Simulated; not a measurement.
# MnZn (Pm-3m): equation of state

Aim: energy against volume of MnZn in PBE, for its equilibrium volume and stiffness.

All numbers are computed with an electronic-structure code; they aren't measurements. Logs are shortened: lines on timing, memory, paths and dates and some standing lists are left out, and cuts for length are marked.

## 1. Starting point

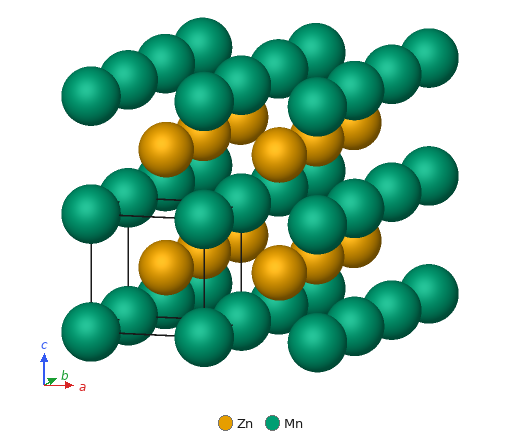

The structure, seen slightly off an axis (zinc amber, manganese teal).

## 2. Equation of state, PBE, collinear spin, ferromagnetic start

Potentials or basis: all-electron LAPW, scalar-relativistic.

This step only gathers the single runs of the series.

What came out:

- Equilibrium volume: outside the volumes run

Energy against volume, from the lowest point:
| volume (Å³/atom) | energy (meV/atom) |
| --- | --- |
| 13.599 | 0.00 |
| 13.889 | 5.02 |
| 14.178 | 12.45 |
| 14.467 | 20.49 |
| 14.757 | 29.71 |
| 15.046 | 40.61 |
| 15.335 | 52.95 |

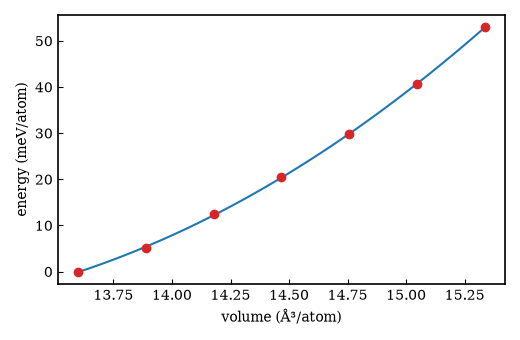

Energy against volume with the fitted curve.

The PBE equation of state behind this (2 atoms in its input) took 71 s (wall time) on 2 threads of Arm Neoverse V2. The host was shared, so the time is rough. The program was a development build.
